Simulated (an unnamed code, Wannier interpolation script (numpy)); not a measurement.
**Strain and the Hall conductivities of TaC**

Aim: follow the Hall conductivities of TaC as the cell is strained.

Calculated with the unnamed code; PBEsol, plane waves, spinors with spin–orbit coupling; Wannier interpolation.

The database entry behind the starting cell differs from later determinations by our own check (0.1 to 0.3 % short, probably kX units), so it need not match the best structure at ambient conditions.

**1. Set-up**

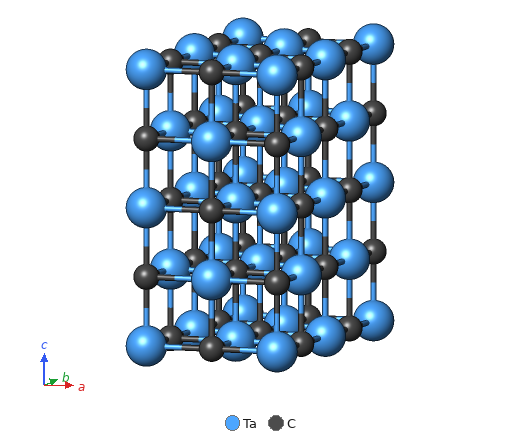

The starting structure, seen slightly off an axis (tantalum blue, carbon dark grey). 1×2×2 cells are drawn. This picture shows the conventional cell, with its axes. Some periodic images of atoms are drawn too.

The cell is taken from the Crystallography Open Database. 

**2. SCF on spinors, the unnamed code**

A spin Hall current needs spin–orbit coupling here, so the states are spinors from the start. The run fixes the density and the energy scale for the windows of the Wannier step. A path through the zone is solved too, as a test for the model.

input.yaml reads:

```yaml
crystal:
  lattice:
    - [0.0, 2.223, 2.223]
    - [2.223, 0.0, 2.223]
    - [2.223, 2.223, 0.0]
  atoms:
    - { symbol: Ta, position: [0.0, 0.0, 0.0] }
    - { symbol: C, position: [0.5, 0.5, 0.5] }
kpoints:
  mp_grid: { grid: [8, 8, 8] }
  band_path:
    path:
      - [0.0, 0.0, 0.0]
      - [0.5, 0.0, 0.5]
      - [0.625, 0.25, 0.625]
      - [0.375, 0.375, 0.75]
      - [0.0, 0.0, 0.0]
      - [0.5, 0.5, 0.5]
    npoints: 15
scf:
  occupations: { method: fermi_dirac, width: 0.05 }
  n_extra_bands: 19
  max_iter: 120
hamiltonian:
  xc: pbesol
magnetization:
  noncollinear: true
  spin_orbit: true
output:
  write_bands: true
  eigenvalues: true
checkpoint:
  write: ck
```

Run with:

```
$ dft run input.yaml --threads 4 --pin off --max-ram 9216MiB --backend cpu --events-out ev --progress --plain --runs-dir out
```

Numbers of over 12 decimals in the logs are rounded to 6 here.

Output:

```text
scf.n_extra_bands = 19 over 17 filled bands (N_el = 17.0): the run solves 36 bands
Engine: dft, x86_64-unknown-linux-gnu
Pseudopotentials: kind: paw_fr
Pseudopotential: Ta, paw_fr, valence charge 13, recommended cutoff 420 eV (normal), Ta.paw#standard-fr
Pseudopotential: C, paw_fr, valence charge 4, recommended cutoff 420 eV (normal), C.paw#standard-fr
Functional definition: PBEsol
[...]
k-point 0: bands = [... 13 lower, 18.4914, 18.8636, 18.8636, 19.3760, 19.3760, 19.6126, 19.6126, 19.6126, ... 15 higher]
  k-point 1: bands = [... 13 lower, 17.4437, 17.5851, 17.5851, 19.2830, 19.2830, 19.3488, 19.3488, 20.3370, ... 15 higher]
  k-point 2: bands = [... 13 lower, 15.8178, 15.9349, 15.9349, 20.3701, 20.3701, 20.4371, 20.4371, 21.0881, ... 15 higher]
  k-point 28: bands = [... 13 lower, 14.6775, 15.2607, 15.2607, 21.6092, 21.6092, 21.6295, 21.6295, 24.1413, ... 15 higher]
[key lines of the parts left out:]
SCF converged after 7 iterations
Magnetization: |M| = 0.0000 μB,  M = (+0.0000, +0.0000, +0.0000) μB
Free energy (F): -10076.639622 eV
Fermi energy:    20.184280 eV
```

Wall time 2.2 s (4 threads of Intel Xeon Platinum 8488C (Sapphire Rapids), shared host); peak memory 0.46 GiB.

Read from the output:

| Quantity | Value |
| --- | --- |
| Fermi energy | 20.18 eV |

The run, held to time reversal, converged; its Fermi energy lies at 20.18 eV on this program's zero.

**3. Wannier functions**

The dense sums are done on a tight-binding model made from this coarse mesh. The frozen window covers the Fermi energy, where the model has to be best; the outer window reaches high to give the trial orbitals states to project on.

Trial orbitals: Ta 6s, Ta 6p, Ta 5d, C 2s and C 2p (26 spinor functions). The windows are counted from the Fermi energy of the run before: outer to 48.0 eV above it, frozen to 3.0 eV.

input.yaml, the sections that differ from step 2:

```yaml
kpoints:
  mp_grid: { grid: [8, 8, 8] }
checkpoint:
  read: ck
output:
  wannier:
    kmesh: [5, 5, 5]
    projections:
      - { species: Ta, l: s, shell: 6 }
      - { species: Ta, l: p, shell: 6 }
      - { species: Ta, l: d, shell: 5 }
      - { species: C, l: s, shell: 2 }
      - { species: C, l: p, shell: 2 }
    seedname: w
    disentanglement: { window: [5.04, 68.18], frozen_window: [5.04, 23.18] }
# crystal, scf, hamiltonian, magnetization: as in step 2
```

Output:

```text
Ta: the file doesn't list 6p, so it is added from the neutral free atom; the dataset's partial waves leave at most 8.4e-4 of an orbital's norm unspanned inside its sphere
[...]
Crystal: 2 atoms, lattice volume = 21.971 Å³
Basis set: ecut = 420 eV, 411 PW (Γ)
Bands: 36, of which v1, the nominal top of the filled ones, is band 17 counted from 1 (16 counted from 0)
[...]
k-point 0: bands = [... 13 lower, 18.4913, 18.8636, 18.8636, 19.3760, 19.3760, 19.6126, 19.6126, 19.6126, ... 15 higher]
  k-point 1: bands = [... 13 lower, 17.4437, 17.5851, 17.5851, 19.2830, 19.2830, 19.3488, 19.3488, 20.3370, ... 15 higher]
  k-point 2: bands = [... 13 lower, 15.8178, 15.9349, 15.9349, 20.3701, 20.3701, 20.4370, 20.4370, 21.0881, ... 15 higher]
  k-point 28: bands = [... 13 lower, 14.6775, 15.2607, 15.2607, 21.6092, 21.6092, 21.6295, 21.6295, 24.1413, ... 15 higher]
[key lines of the parts left out:]
SCF converged after 2 iterations
Magnetization: |M| = 0.0000 μB,  M = (+0.0000, +0.0000, +0.0000) μB
Free energy (F): -10076.639622 eV
Fermi energy:    20.184279 eV
```

It took 6.7 s on 4 threads; peak memory 0.7 GiB.

The run wrote the overlaps, projections and energies for the next step.

**4. Sums over the zone**

Now the model is summed over the zone. Several meshes show the convergence; the finer ones use the symmetry of the state to skip equivalent points.

A script picks the subspace from the projections, lowers the spread by a short descent, and takes spin and orbital operators from the orthonormalised projections. Pairs of states closer than 0.02 eV are damped in the spin and orbital sums (the key broadening serves the optics alone). Meshes are rounded to multiples of the Wannier mesh, and the results are averaged over the point group, which imposes its zeros and equalities. The tops of the windows are set anew from the energies on the Wannier mesh. The key l_leaves_out drops the listed p shells from the orbital operator. 

berry.in reads:

```
seed = w
model = projections
fermi_energy = 20.18428
temperature = 300
threads = 4
electrons = 9
meshes = 30 30 30  65 65 65  100 100 100
reduce_mesh = true
outer_window = 5.04 67.37
frozen_window = 5.04 23.18
subspace_iterations = 15
spread_steps = 150
start = atomic
l_leaves_out = 2  # p shells of the metals
broadening = 0.05
bands_file = bands.tsv
path = 0 0 0  0.5 0 0.5  0.625 0.25 0.625  0.375 0.375 0.75  0 0 0  0.5 0.5 0.5
check_window = 1.5
```

Run with:

```
$ python berry.py berry.in
```

Output:

```text
Wannier interpolation of Berry-phase quantities

 bands 70, functions 26, k-points 125 (5 5 5), neighbours 8
 states in the outer window: 54 to 60; frozen: 10 to 18
 subspace: Omega_I = 18.9722 A^2 after 15 iterations; least singular value of the projections 6.31e-02; spread descent 18 steps; share on the trial orbitals 0.9875
 total spread 31.6312 A^2
   n      centre (A)                     spread (A^2)
   1    0.0000    0.0000    0.0000     1.7477
   2    0.0000    0.0000    0.0000     1.7477
   3    0.0000    0.0000    0.0000     1.8678
   4    0.0000    0.0000    0.0000     1.8678
   5    0.0000    0.0000    0.0000     1.8678
   6    0.0000    0.0000    0.0000     1.8678
[...]
sums are averaged over 96 operations of the point group (48 with time reversal)
 Fermi level of the model for 9 electrons at 300 K: 19.9896 eV (-195 meV from the typed one)

 bands on the path within 1.5 eV of the Fermi level: miss against the run's own, r.m.s. 22.4 meV, largest 71 meV (468 levels)
 model ready after 8 s

 anomalous Hall conductivity at the Fermi level (S/cm)
   mesh            T = 0: yz          zx          xy    |  T: yz          zx          xy       seconds   points summed
   30   30   30          0.0         0.0         0.0  |         0.0         0.0         0.0       9.6     27000
   65   65   65          0.0         0.0         0.0  |         0.0         0.0         0.0       3.8     10500
  100  100  100          0.0         0.0         0.0  |         0.0         0.0         0.0      10.8     32000
 mesh 30 30 30: spin Hall z:xy x:yz y:zx    -260.6    -260.6    -260.6; orbital    2157.5    2157.5    2157.5; Nernst   0.000   0.000   0.000
 mesh 65 65 65: spin Hall z:xy x:yz y:zx    -263.5    -263.5    -263.5; orbital    2156.4    2156.4    2156.4; Nernst   0.000   0.000   0.000
 mesh 100 100 100: spin Hall z:xy x:yz y:zx    -259.7    -259.7    -259.7; orbital    2155.2    2155.2    2155.2; Nernst   0.000   0.000   0.000
 largest part removed by the averaging on the shifted mesh 30 30 30 (noise of model and mesh): ahc 0, shc 17, ohc 48

 at the Fermi level, T = 300 K: states below 8.999, density of states 0.626 /eV a cell
[...]
plasma energies xx yy zz (eV):    8.216    8.216    8.216
[...]
spin Hall conductivity ((hbar/e) S/cm); rows current, columns field
   x         0.0        0.0        0.0
             0.0        0.0     -259.7
             0.0      259.7        0.0
   y         0.0        0.0      259.7
             0.0        0.0        0.0
          -259.7        0.0        0.0
   z         0.0     -259.7        0.0
           259.7        0.0        0.0
             0.0        0.0        0.0
 orbital (atom-centred) Hall conductivity ((hbar/e) S/cm); rows current, columns field
   x         0.0        0.0        0.0
             0.0        0.0     2155.2
             0.0    -2155.2        0.0
   y         0.0        0.0    -2155.2
             0.0        0.0        0.0
          2155.2        0.0        0.0
   z         0.0     2155.2        0.0
         -2155.2        0.0        0.0
             0.0        0.0        0.0
[...]
done after 32 s
```

The job ended after 33 s (4 threads; peak memory 0.42 GiB; 1.8 min of CPU time).

Counting electrons on the dense mesh moves the Fermi energy by -195 meV from the typed one; the mesh and smearing of the self-consistent run and the miss of the model all enter. All sums of the script use the moved value.

The model follows the run's bands within 1.5 eV of the Fermi energy to 22 meV r.m.s. and 71 meV at worst, inside the 50 and 400 meV that were set as limits.

On the meshes from coarse to fine the spin Hall component z:xy at 300 K reads -261, -264 and -260 (hbar/e) S/cm. The last step changes it by about 1 %, so at the Fermi energy the sum has settled for this model.

T = 300 K, mesh [100, 100, 100]. Spin Hall conductivity, z:xy = x:yz = y:zx against shift of the Fermi energy, zero at the neutral filling:

```
shift of the Fermi energy (eV)  spin Hall conductivity, z:xy = x:yz = y:zx ((hbar/e) S/cm)
                         -1.50                                                        -456
                         -1.25                                                        -323
                         -1.00                                                        -274
                         -0.75                                                        -358
                         -0.50                                                        -286
                         -0.25                                                        -267
                          0.00                                                        -260
                          0.25                                                        -262
                          0.50                                                        -279
                          0.75                                                        -308
                          1.00                                                        -363
                          1.25                                                        -371
                          1.50                                                        -352
```

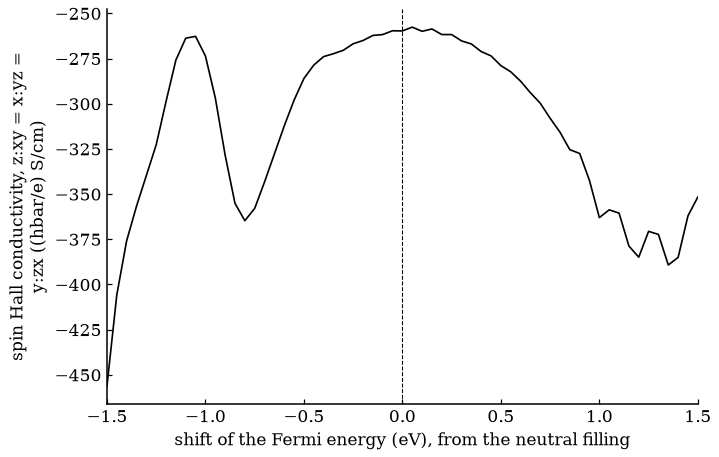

Spin Hall conductivity, z:xy = x:yz = y:zx against shift of the Fermi energy.

**5. The state with spin–orbit coupling, the unnamed code**

The cell is changed (volume strain -0.060, counted from the unstrained cell), and the chain is run anew.

The cell differs from the one that the last finished run ended in (a 3.144 → 3.080 Å, b 3.144 → 3.080 Å, c 3.144 → 3.080 Å).

input.yaml, the sections that differ from step 3:

```yaml
crystal:
  lattice:
    - [0.0, 2.17761992, 2.17761992]
    - [2.17761992, 0.0, 2.17761992]
    - [2.17761992, 2.17761992, 0.0]
  atoms:
    - { symbol: Ta, position: [0.0, 0.0, 0.0] }
    - { symbol: C, position: [0.5, 0.5, 0.5] }
kpoints:
  mp_grid: { grid: [8, 8, 8] }
  band_path:
    path:
      - [0.0, 0.0, 0.0]
      - [0.5, 0.0, 0.5]
      - [0.625, 0.25, 0.625]
      - [0.375, 0.375, 0.75]
      - [0.0, 0.0, 0.0]
      - [0.5, 0.5, 0.5]
    npoints: 15
output:
  write_bands: true
  eigenvalues: true
checkpoint:
  write: ck
# scf, hamiltonian, magnetization: as in step 3
```

Run with:

```
$ dft run input.yaml --threads 4 --pin off --max-ram 9216MiB --backend cpu --events-out ev --progress --plain --runs-dir out
```

Output:

```text
[...]
Crystal: 2 atoms, lattice volume = 20.653 Å³
Basis set: ecut = 420 eV, 411 PW (Γ)
Bands: 36, of which v1, the nominal top of the filled ones, is band 17 counted from 1 (16 counted from 0)
Symmetry: 48 space group operations + 48 with time reversal
[...]
k-points: 29 of 512
Projection manifold: j_resolved (fully-relativistic pseudo-atomic orbitals)
[...]
k-point 0: bands = [... 13 lower, 19.7486, 20.1176, 20.1176, 20.7032, 20.7032, 20.9572, 20.9572, 20.9572, ... 15 higher]
  k-point 1: bands = [... 13 lower, 18.6610, 18.7997, 18.7997, 20.5961, 20.5961, 20.6600, 20.6600, 21.7325, ... 15 higher]
  k-point 2: bands = [... 13 lower, 16.9320, 17.0479, 17.0479, 21.7795, 21.7795, 21.8413, 21.8413, 22.5402, ... 15 higher]
  k-point 28: bands = [... 13 lower, 15.8454, 16.4980, 16.4980, 23.1136, 23.1136, 23.1171, 23.1171, 25.9319, ... 15 higher]
[key lines of the parts left out:]
SCF converged after 7 iterations
Magnetization: |M| = 0.0000 μB,  M = (+0.0000, +0.0000, +0.0000) μB
Free energy (F): -10076.562107 eV
Fermi energy:    21.585834 eV
```

It took 2.1 s on 4 threads; peak memory 0.45 GiB.

Numbers from this step:

| Item | Value |
| --- | --- |
| Fermi energy | 21.59 eV |

The run, held to time reversal, converged; its Fermi energy lies at 21.59 eV on this program's zero.

**6. Wannier functions**

The Wannier step is made anew for this run.

Trial orbitals: Ta 6s, Ta 6p, Ta 5d, C 2s and C 2p (26 spinor functions). The windows are counted from the Fermi energy of the run before: outer to 48.0 eV above it, frozen to 3.0 eV.

input.yaml, the sections that differ from step 5:

```yaml
kpoints:
  mp_grid: { grid: [8, 8, 8] }
checkpoint:
  read: ck
output:
  wannier:
    kmesh: [5, 5, 5]
    projections:
      - { species: Ta, l: s, shell: 6 }
      - { species: Ta, l: p, shell: 6 }
      - { species: Ta, l: d, shell: 5 }
      - { species: C, l: s, shell: 2 }
      - { species: C, l: p, shell: 2 }
    seedname: w
    disentanglement: { window: [6.0, 69.59], frozen_window: [6.0, 24.59] }
# crystal, scf, hamiltonian, magnetization: as in step 5
```

Output:

```text
[...]
Crystal: 2 atoms, lattice volume = 20.653 Å³
Basis set: ecut = 420 eV, 411 PW (Γ)
Bands: 36, of which v1, the nominal top of the filled ones, is band 17 counted from 1 (16 counted from 0)
Symmetry: 48 space group operations + 48 with time reversal
[...]
k-points: 29 of 512
Projection manifold: j_resolved (fully-relativistic pseudo-atomic orbitals)
[...]
k-point 0: bands = [... 13 lower, 19.7486, 20.1176, 20.1176, 20.7032, 20.7032, 20.9572, 20.9572, 20.9572, ... 15 higher]
  k-point 1: bands = [... 13 lower, 18.6610, 18.7997, 18.7997, 20.5961, 20.5961, 20.6600, 20.6600, 21.7325, ... 15 higher]
  k-point 2: bands = [... 13 lower, 16.9320, 17.0479, 17.0479, 21.7795, 21.7795, 21.8413, 21.8413, 22.5402, ... 15 higher]
  k-point 28: bands = [... 13 lower, 15.8454, 16.4980, 16.4980, 23.1136, 23.1136, 23.1171, 23.1171, 25.9319, ... 15 higher]
[key lines of the parts left out:]
SCF converged after 2 iterations
Magnetization: |M| = 0.0000 μB,  M = (+0.0000, +0.0000, +0.0000) μB
Free energy (F): -10076.562107 eV
Fermi energy:    21.585833 eV
```

Run time: 6 s. Hardware: 4 threads; peak memory 0.69 GiB.

The run wrote the overlaps, projections and energies for the next step.

**7. Sums over the zone**

The script again builds its own model from the overlaps and sums it.

berry.in reads:

```
seed = w
model = projections
fermi_energy = 21.58583
temperature = 300
threads = 4
electrons = 9
meshes = 30 30 30  65 65 65  100 100 100
reduce_mesh = true
outer_window = 6.0 67.53
frozen_window = 6.0 24.59
subspace_iterations = 15
spread_steps = 150
start = atomic
broadening = 0.05
bands_file = bands.tsv
path = 0 0 0  0.5 0 0.5  0.625 0.25 0.625  0.375 0.375 0.75  0 0 0  0.5 0.5 0.5
check_window = 1.5
```

Run with:

```
$ python berry.py berry.in
```

Output:

```text
Wannier interpolation of Berry-phase quantities

 bands 66, functions 26, k-points 125 (5 5 5), neighbours 8
 states in the outer window: 52 to 56; frozen: 10 to 18
 subspace: Omega_I = 19.0578 A^2 after 15 iterations; least singular value of the projections 5.62e-02; spread descent 18 steps; share on the trial orbitals 0.9885
 total spread 31.5861 A^2
   n      centre (A)                     spread (A^2)
   1    0.0000    0.0000    0.0000     1.7480
   2    0.0000    0.0000    0.0000     1.7480
   3    0.0000    0.0000    0.0000     1.8976
   4    0.0000    0.0000    0.0000     1.8976
   5    0.0000    0.0000    0.0000     1.8976
   6    0.0000    0.0000    0.0000     1.8976
[...]
sums are averaged over 96 operations of the point group (48 with time reversal)
 Fermi level of the model for 9 electrons at 300 K: 21.3638 eV (-222 meV from the typed one)

 bands on the path within 1.5 eV of the Fermi level: miss against the run's own, r.m.s. 23.5 meV, largest 77 meV (436 levels)
 model ready after 7 s

 anomalous Hall conductivity at the Fermi level (S/cm)
   mesh            T = 0: yz          zx          xy    |  T: yz          zx          xy       seconds   points summed
   30   30   30          0.0         0.0         0.0  |         0.0         0.0         0.0       9.1     27000
   65   65   65          0.0         0.0         0.0  |         0.0         0.0         0.0       3.7     10500
  100  100  100          0.0         0.0         0.0  |         0.0         0.0         0.0      10.7     32000
 mesh 30 30 30: spin Hall z:xy x:yz y:zx    -249.3    -249.3    -249.3; orbital    2411.9    2411.9    2411.9; Nernst   0.000   0.000   0.000
 mesh 65 65 65: spin Hall z:xy x:yz y:zx    -255.3    -255.3    -255.3; orbital    2411.1    2411.1    2411.1; Nernst   0.000   0.000   0.000
 mesh 100 100 100: spin Hall z:xy x:yz y:zx    -250.1    -250.1    -250.1; orbital    2409.9    2409.9    2409.9; Nernst   0.000   0.000   0.000
 largest part removed by the averaging on the shifted mesh 30 30 30 (noise of model and mesh): ahc 0, shc 18, ohc 55

 at the Fermi level, T = 300 K: states below 8.999, density of states 0.584 /eV a cell
[...]
plasma energies xx yy zz (eV):    8.554    8.554    8.554
[...]
spin Hall conductivity ((hbar/e) S/cm); rows current, columns field
   x         0.0        0.0        0.0
             0.0        0.0     -250.1
             0.0      250.1        0.0
   y         0.0        0.0      250.1
             0.0        0.0        0.0
          -250.1        0.0        0.0
   z         0.0     -250.1        0.0
           250.1        0.0        0.0
             0.0        0.0        0.0
 orbital (atom-centred) Hall conductivity ((hbar/e) S/cm); rows current, columns field
   x         0.0        0.0        0.0
             0.0        0.0     2409.9
             0.0    -2409.9        0.0
   y         0.0        0.0    -2409.9
             0.0        0.0        0.0
          2409.9        0.0        0.0
   z         0.0     2409.9        0.0
         -2409.9        0.0        0.0
             0.0        0.0        0.0
[...]
done after 31 s
```

Elapsed: 31 s, on 4 threads; peak memory 0.38 GiB.

Counting electrons on the dense mesh moves the Fermi energy by -222 meV from the typed one; the mesh and smearing of the self-consistent run and the miss of the model all enter. All sums of the script use the moved value.

The model follows the run's bands within 1.5 eV of the Fermi energy to 24 meV r.m.s. and 77 meV at worst, inside the 50 and 400 meV that were set as limits.

On the meshes from coarse to fine the spin Hall component z:xy at 300 K reads -249, -255 and -250 (hbar/e) S/cm. The last step changes it by about 2 %, so at the Fermi energy the sum has settled for this model.

[end of part 1 of 2]

[Logs and program files are shortened in this print: banners, set-up blocks, solver, clock and traceback lines can be left out without a mark of their own.]

[Logs are printed without paths, hosts, clocks, repeated set-up lines and the standing remarks that a program may print on its own settings, such as how far it seeks lower states.]

[Hosts, paths, dates, database ids (printed as entryN), source tags and the programs' standing remarks are cut or masked in the printed files.]

[Where a cell is said to come from a database of computed structures, the database is the Materials Project.]

[Lattice constants of own cells that a recipe calls measured were typed without a cited source.]
